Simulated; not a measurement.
## Molecular dynamics of C2H8N2W (part 1 of 2)

C2H8N2W, computed with RKS BLYP-d4/def2-SVP.

The geometry comes from this level: PBE0-D4/def2-TZVP.

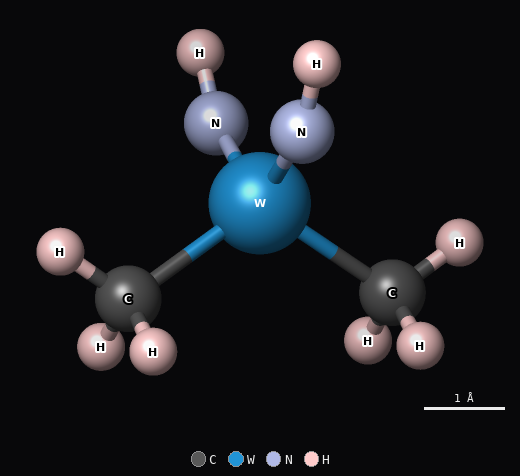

**Figure 1.** The structure as given in the input (ball-and-stick view, seen at a tilt). Sticks mark near contacts. Bond lengths as drawn: C–H 1.09 to 1.10 Å, C–W 2.12 Å, H–N 1.01 Å and N–W 1.75 Å.

## Input file
```yaml
crystal:
  periodic: [false, false, false]
  atoms:
    - {symbol: C, position_ang: [-1.786844, 0.658865, -0.354102]}
    - {symbol: W, position_ang: [0.279788, 0.217114, -0.161703]}
    - {symbol: C, position_ang: [0.680704, -1.517229, 0.993528]}
    - {symbol: N, position_ang: [0.898960, -0.077148, -1.771318]}
    - {symbol: N, position_ang: [1.025451, 1.570359, 0.658947]}
    - {symbol: H, position_ang: [-1.979748, 1.551794, -0.952736]}
    - {symbol: H, position_ang: [-2.293722, -0.184840, -0.835626]}
    - {symbol: H, position_ang: [-2.216564, 0.821380, 0.640626]}
    - {symbol: H, position_ang: [1.747321, -1.733248, 1.085762]}
    - {symbol: H, position_ang: [0.201415, -2.383475, 0.524029]}
    - {symbol: H, position_ang: [0.276636, -1.381038, 2.002871]}
    - {symbol: H, position_ang: [1.497763, 0.114129, -2.559497]}
    - {symbol: H, position_ang: [1.668840, 2.343326, 0.729219]}
basis:
  gaussian: {orbitals: def2-SVP}
hamiltonian: {xc: {name: BLYP}, dispersion: d4}
md: {timestep: 0.5 fs, n_steps: 30, ensemble: nve, temperature: 1000, initial_velocities: maxwell_boltzmann, seed: 135}
```

Machine: 4 threads of Arm Neoverse V2, 23 GiB of memory available, shared host.

Run as:
```bash
dft run in.yaml --threads 4 --pin off --events-out ev --progress --plain --max-ram 11315MiB
```

## What the program printed
```
Functional definition: BLYP
  name "BLYP"
  cite "Becke, Phys. Rev. A 38, 3098 (1988) doi:10.1103/PhysRevA.38.3098"
  cite "Lee, Yang & Parr, Phys. Rev. B 37, 785 (1988) doi:10.1103/PhysRevB.37.785"
  parameter beta = 0.0042
  parameter a = 0.04918
  parameter b = 0.132
  parameter c = 0.2533
  parameter d = 0.349
  exchange = b88_x(beta = beta)
  correlation = lyp_c(a = a, b = b, c = c, d = d)
1431 factors; their error is unknown
mean field evaluation 1: about -6970.4612 eV, gradient 1.3e2 eV
mean field evaluation 2: about -6785.3582 eV, gradient 2.7e2 eV
mean field evaluation 4: about -7004.1111 eV, gradient 2.0e1 eV
mean field evaluation 8: about -7005.0778 eV, gradient 3.5e-1 eV
mean field evaluation 16: about -7005.0050 eV, gradient 1.3e-3 eV
mean field -7005.00503918 eV, -257.4291870269 hartree, gradient 1.1e-5 eV, S^2 0.000000; 0 other end points of the search recorded, 0 dependent functions left out
the calculation of the forces begins
reference -7005.00549775 eV, -257.4292038791 hartree; 24, 24 occupied and 104, 104 virtual orbitals, 1431 factors
md step     0: t =     0.00 fs  T =  1000.0 K  F+E_penalty+E_count = -7005.63442822 eV  E_kin = 1.421860 eV  conserved = -7004.21256823 eV  (33 SCF iters)
these checks for a lower state are left out or cut short: starts, cluster_reference, orbital_swaps, neighbouring_geometries, increment
1431 factors; their error is unknown
mean field -7004.96984217 eV, -257.4278935605 hartree, gradient 9.5e-6 eV, S^2 0.000000; 0 other end points of the search recorded, 0 dependent functions left out
the calculation of the forces begins
reference -7004.97030083 eV, -257.4279104161 hartree; 24, 24 occupied and 104, 104 virtual orbitals, 1431 factors
md step     1: t =     0.50 fs  T =   976.1 K  F+E_penalty+E_count = -7005.60008131 eV  E_kin = 1.387939 eV  conserved = -7004.21214194 eV  (34 SCF iters, 17 dispersion substeps)
[... from here on the SCF iterations and repeated set-up lines of each step are left out, up to the last step ...]
md step     2: t =     1.00 fs  T =   916.5 K  F+E_penalty+E_count = -7005.51394241 eV  E_kin = 1.303169 eV  conserved = -7004.21077372 eV  (34 SCF iters, 17 dispersion substeps)
md step     3: t =     1.50 fs  T =   835.3 K  F+E_penalty+E_count = -7005.39675547 eV  E_kin = 1.187644 eV  conserved = -7004.20911139 eV  (35 SCF iters, 17 dispersion substeps)
md step     4: t =     2.00 fs  T =   749.9 K  F+E_penalty+E_count = -7005.27401809 eV  E_kin = 1.066220 eV  conserved = -7004.20779827 eV  (34 SCF iters, 17 dispersion substeps)
md step     5: t =     2.50 fs  T =   674.5 K  F+E_penalty+E_count = -7005.16622932 eV  E_kin = 0.959057 eV  conserved = -7004.20717268 eV  (35 SCF iters, 17 dispersion substeps)
md step     6: t =     3.00 fs  T =   616.4 K  F+E_penalty+E_count = -7005.08358725 eV  E_kin = 0.876426 eV  conserved = -7004.20716171 eV  (35 SCF iters, 17 dispersion substeps)
md step     7: t =     3.50 fs  T =   576.2 K  F+E_penalty+E_count = -7005.02675754 eV  E_kin = 0.819311 eV  conserved = -7004.20744622 eV  (34 SCF iters, 17 dispersion substeps)
md step     8: t =     4.00 fs  T =   551.2 K  F+E_penalty+E_count = -7004.99145069 eV  E_kin = 0.783715 eV  conserved = -7004.20773597 eV  (35 SCF iters, 17 dispersion substeps)
md step     9: t =     4.50 fs  T =   538.0 K  F+E_penalty+E_count = -7004.97283852 eV  E_kin = 0.764911 eV  conserved = -7004.20792706 eV  (35 SCF iters, 17 dispersion substeps)
md step    10: t =     5.00 fs  T =   534.0 K  F+E_penalty+E_count = -7004.96736815 eV  E_kin = 0.759291 eV  conserved = -7004.20807672 eV  (35 SCF iters, 17 dispersion substeps)
md step    11: t =     5.50 fs  T =   537.2 K  F+E_penalty+E_count = -7004.97216101 eV  E_kin = 0.763871 eV  conserved = -7004.20829051 eV  (34 SCF iters, 17 dispersion substeps)
md step    12: t =     6.00 fs  T =   545.0 K  F+E_penalty+E_count = -7004.98359810 eV  E_kin = 0.774971 eV  conserved = -7004.20862701 eV  (34 SCF iters, 17 dispersion substeps)
md step    13: t =     6.50 fs  T =   553.9 K  F+E_penalty+E_count = -7004.99655180 eV  E_kin = 0.787497 eV  conserved = -7004.20905457 eV  (35 SCF iters, 17 dispersion substeps)
md step    14: t =     7.00 fs  T =   559.5 K  F+E_penalty+E_count = -7005.00495957 eV  E_kin = 0.795513 eV  conserved = -7004.20944674 eV  (35 SCF iters, 17 dispersion substeps)
md step    15: t =     7.50 fs  T =   558.6 K  F+E_penalty+E_count = -7005.00381962 eV  E_kin = 0.794224 eV  conserved = -7004.20959607 eV  (35 SCF iters, 17 dispersion substeps)
md step    16: t =     8.00 fs  T =   550.7 K  F+E_penalty+E_count = -7004.99230519 eV  E_kin = 0.783031 eV  conserved = -7004.20927459 eV  (35 SCF iters, 17 dispersion substeps)
md step    17: t =     8.50 fs  T =   540.5 K  F+E_penalty+E_count = -7004.97693720 eV  E_kin = 0.768538 eV  conserved = -7004.20839916 eV  (35 SCF iters, 17 dispersion substeps)
md step    18: t =     9.00 fs  T =   538.0 K  F+E_penalty+E_count = -7004.97225172 eV  E_kin = 0.764968 eV  conserved = -7004.20728335 eV  (35 SCF iters, 17 dispersion substeps)
md step    19: t =     9.50 fs  T =   554.8 K  F+E_penalty+E_count = -7004.99553676 eV  E_kin = 0.788852 eV  conserved = -7004.20668468 eV  (34 SCF iters, 17 dispersion substeps)
md step    20: t =    10.00 fs  T =   596.5 K  F+E_penalty+E_count = -7005.05549875 eV  E_kin = 0.848189 eV  conserved = -7004.20730973 eV  (35 SCF iters, 17 dispersion substeps)
md step    21: t =    10.50 fs  T =   656.3 K  F+E_penalty+E_count = -7005.14224495 eV  E_kin = 0.933181 eV  conserved = -7004.20906351 eV  (35 SCF iters, 17 dispersion substeps)
md step    22: t =    11.00 fs  T =   715.9 K  F+E_penalty+E_count = -7005.22890599 eV  E_kin = 1.017936 eV  conserved = -7004.21096997 eV  (35 SCF iters, 17 dispersion substeps)
md step    23: t =    11.50 fs  T =   755.2 K  F+E_penalty+E_count = -7005.28582589 eV  E_kin = 1.073852 eV  conserved = -7004.21197359 eV  (35 SCF iters, 17 dispersion substeps)
md step    24: t =    12.00 fs  T =   762.7 K  F+E_penalty+E_count = -7005.29618559 eV  E_kin = 1.084475 eV  conserved = -7004.21171094 eV  (35 SCF iters, 17 dispersion substeps)
md step    25: t =    12.50 fs  T =   739.4 K  F+E_penalty+E_count = -7005.26194810 eV  E_kin = 1.051377 eV  conserved = -7004.21057115 eV  (35 SCF iters, 17 dispersion substeps)
md step    26: t =    13.00 fs  T =   695.9 K  F+E_penalty+E_count = -7005.19869146 eV  E_kin = 0.989431 eV  conserved = -7004.20926056 eV  (35 SCF iters, 17 dispersion substeps)
md step    27: t =    13.50 fs  T =   644.9 K  F+E_penalty+E_count = -7005.12535987 eV  E_kin = 0.917027 eV  conserved = -7004.20833300 eV  (35 SCF iters, 17 dispersion substeps)
md step    28: t =    14.00 fs  T =   596.3 K  F+E_penalty+E_count = -7005.05587565 eV  E_kin = 0.847921 eV  conserved = -7004.20795418 eV  (36 SCF iters, 17 dispersion substeps)
md step    29: t =    14.50 fs  T =   554.4 K  F+E_penalty+E_count = -7004.99629313 eV  E_kin = 0.788341 eV  conserved = -7004.20795263 eV  (36 SCF iters, 17 dispersion substeps)
these checks for a lower state are left out or cut short: starts, cluster_reference, orbital_swaps, neighbouring_geometries, increment
1431 factors; their error is unknown
mean field evaluation 256: about -7004.3242 eV, gradient 9.1e-6 eV
mean field -7004.32420074 eV, -257.4041666759 hartree, gradient 9.1e-6 eV, S^2 0.000000; 0 other end points of the search recorded, 0 dependent functions left out
the calculation of the forces begins
reference -7004.32465366 eV, -257.4041833203 hartree; 24, 24 occupied and 104, 104 virtual orbitals, 1431 factors
1431 factors; their error is unknown
mean field -7004.32420074 eV, -257.4041666759 hartree, gradient 1.8e-5 eV, S^2 0.000000; 1 other end points of the search recorded, 0 dependent functions left out
the calculation of the forces begins
reference -7004.32465366 eV, -257.4041833203 hartree; 24, 24 occupied and 104, 104 virtual orbitals, 1431 factors
md step    30: t =    15.00 fs  T =   519.7 K  F+E_penalty+E_count = -7004.94698068 eV  E_kin = 0.738939 eV  conserved = -7004.20804169 eV  (36 SCF iters, 17 dispersion substeps)
```

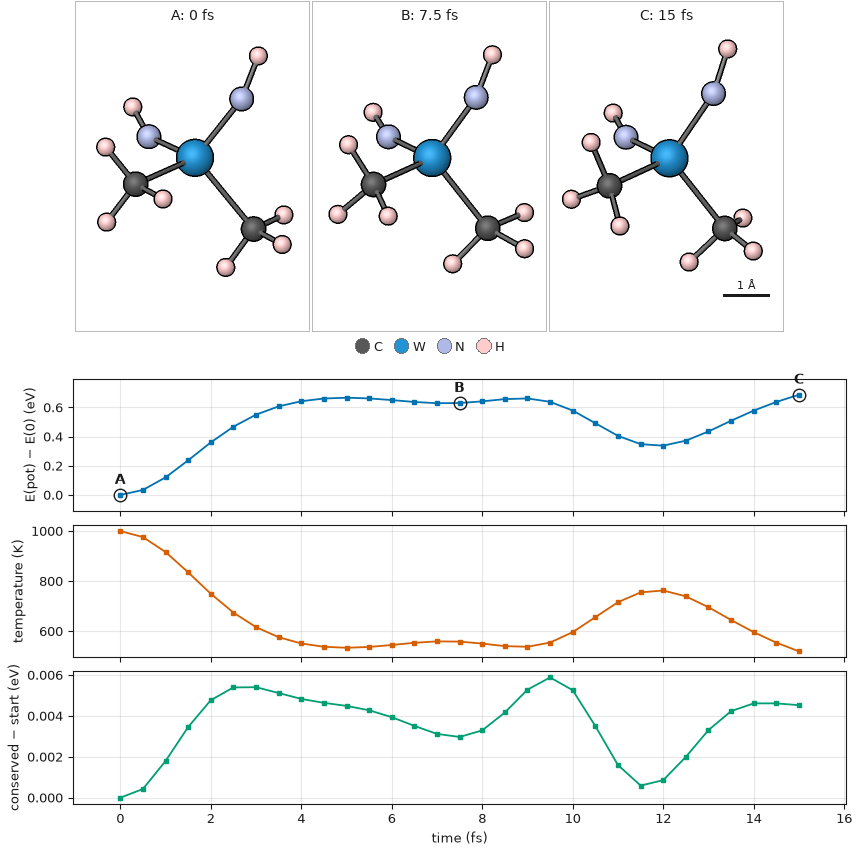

**Figure 2.** Frames of the molecular dynamics (ball-and-stick, seen at a tilt) above the curves, on which the letters mark them. The trajectory kept here has 31 frames over 15 fs. The temperature starts at 1000 K, ranges from 520 to 1000 K and averages 624 K over the second half. The potential energy ends 0.687 eV above its first value. The conserved quantity stays within 0.0059 eV. After an unweighted best fit of the last frame on the first, the root-mean-square displacement is 0.31 Å, and H8 has moved furthest (0.64 Å).

```
Total energy: -7004.94743359 eV, -257.4270700606 hartree
Atom 0 at    -1.798325     0.632538    -0.339000 Å, force    -2.056697     1.462884     0.530165 eV/Å
Atom 1 at     0.266935     0.221551    -0.143594 Å, force     1.920138     1.227848    -1.070107 eV/Å
Atom 2 at     0.704321    -1.535405     0.907654 Å, force    -0.853682    -0.826924    -0.815515 eV/Å
Atom 3 at     0.977604    -0.143119    -1.760421 Å, force    -0.478749    -0.226397     0.323304 eV/Å
Atom 4 at     1.093255     1.652969     0.558169 Å, force    -0.383420    -0.616681     0.292971 eV/Å
Atom 5 at    -1.960220     1.763156    -0.643105 Å, force     0.123039    -1.690717     0.591499 eV/Å
Atom 6 at    -1.943517     0.072288    -1.274564 Å, force    -0.712437    -0.284858    -0.266755 eV/Å
Atom 7 at    -2.659600     0.332471     0.472503 Å, force     2.009616     0.567336    -1.544683 eV/Å
Atom 8 at     1.707455    -1.905624     0.702833 Å, force     0.931600     0.070805     0.873463 eV/Å
Atom 9 at     0.178959    -2.307738     0.270093 Å, force    -0.448415     0.342146     0.293527 eV/Å
Atom 10 at     0.273554    -1.558059     1.927008 Å, force     0.555585    -0.142334     0.218271 eV/Å
Atom 11 at     1.665698    -0.154454    -2.543035 Å, force    -0.490264     0.271494     0.605087 eV/Å
Atom 12 at     1.804162     2.395876     0.512486 Å, force    -0.116315    -0.154601    -0.031227 eV/Å
Dipole moment:     0.069054    -0.086050    -0.091914 e Å
```

## Trajectory as extended XYZ (Å, eV, eV/Å), 16 of the 31 frames kept, from step=0 to step=30
```
13
Properties=species:S:1:pos:R:3:forces:R:3 step=0 time_fs=0.0 energy=-7005.63443 temperature=1000.0
C    -1.7868    0.6589   -0.3541    0.1567  -0.0185   0.0059
W     0.2798    0.2171   -0.1617   -0.9219  -0.7166   0.5336
C     0.6807   -1.5172    0.9935   -0.0138   0.1308  -0.0884
N     0.8990   -0.0771   -1.7713    0.1345  -0.3711  -0.8449
N     1.0255    1.5704    0.6589    0.2113   0.6400   0.6448
H    -1.9797    1.5518   -0.9527   -0.1276   0.4568  -0.3045
H    -2.2937   -0.1848   -0.8356   -0.2446  -0.4143  -0.2432
H    -2.2166    0.8214    0.6406   -0.2068   0.0854   0.4904
H     1.7473   -1.7332    1.0858    0.5445  -0.1343   0.0631
H     0.2014   -2.3835    0.5240   -0.2321  -0.4257  -0.2375
H     0.2766   -1.3810    2.0029   -0.1946   0.0736   0.4976
H     1.4978    0.1141   -2.5595    0.4309   0.1351  -0.5709
H     1.6688    2.3433    0.7292    0.4635   0.5588   0.0540
13
Properties=species:S:1:pos:R:3:forces:R:3 step=2 time_fs=1.0 energy=-7005.51394 temperature=916.5
C    -1.7818    0.6564   -0.3522   -0.5811   1.2354   0.8783
W     0.2792    0.2177   -0.1606   -1.1314  -0.8915   0.6338
C     0.6828   -1.5168    0.9824   -1.1534   0.2082  -0.2621
N     0.9028   -0.0790   -1.7636    0.1590  -0.4575  -1.0554
N     1.0250    1.5674    0.6463    0.8899   1.5590   0.9540
H    -1.9653    1.5877   -0.9626   -0.0223  -0.4410   0.3961
H    -2.2617   -0.1710   -0.8581   -0.4642  -0.7513  -0.5610
H    -2.2906    0.7702    0.6724    0.5501   0.0619  -0.8810
H     1.7167   -1.7097    1.1065    1.7920  -0.5529  -0.1117
H     0.1651   -2.3612    0.4981    0.0521  -0.3323  -0.1219
H     0.3180   -1.4142    2.0012   -0.5473   0.2134   0.7418
H     1.5035    0.0855   -2.5548    0.4612   0.1543  -0.5997
H     1.6812    2.3510    0.7179   -0.0046  -0.0056  -0.0113
13
Properties=species:S:1:pos:R:3:forces:R:3 step=4 time_fs=2.0 energy=-7005.27402 temperature=749.9
C    -1.7771    0.6550   -0.3496   -1.2722   1.7942   1.2548
W     0.2786    0.2182   -0.1596   -1.2946  -1.0343   0.7157
C     0.6841   -1.5162    0.9711   -1.8711   0.1288  -0.1826
N     0.9068   -0.0813   -1.7566    0.3658  -0.4921  -1.4938
N     1.0252    1.5654    0.6342    1.4650   2.3358   1.2232
H    -1.9511    1.6196   -0.9687    0.0114  -1.0767   0.8718
H    -2.2340   -0.1642   -0.8858   -0.4995  -0.7684  -0.6663
H    -2.3595    0.7196    0.6961    1.1518   0.1569  -1.7343
H     1.7028   -1.6914    1.1262    2.4255  -0.8169  -0.2938
H     0.1294   -2.3422    0.4710    0.3874  -0.1755   0.0549
H     0.3541   -1.4453    2.0064   -0.7636   0.2951   0.6792
H     1.5135    0.0584   -2.5557    0.2915   0.1270  -0.3615
H     1.6936    2.3588    0.7064   -0.3974  -0.4736  -0.0671
```
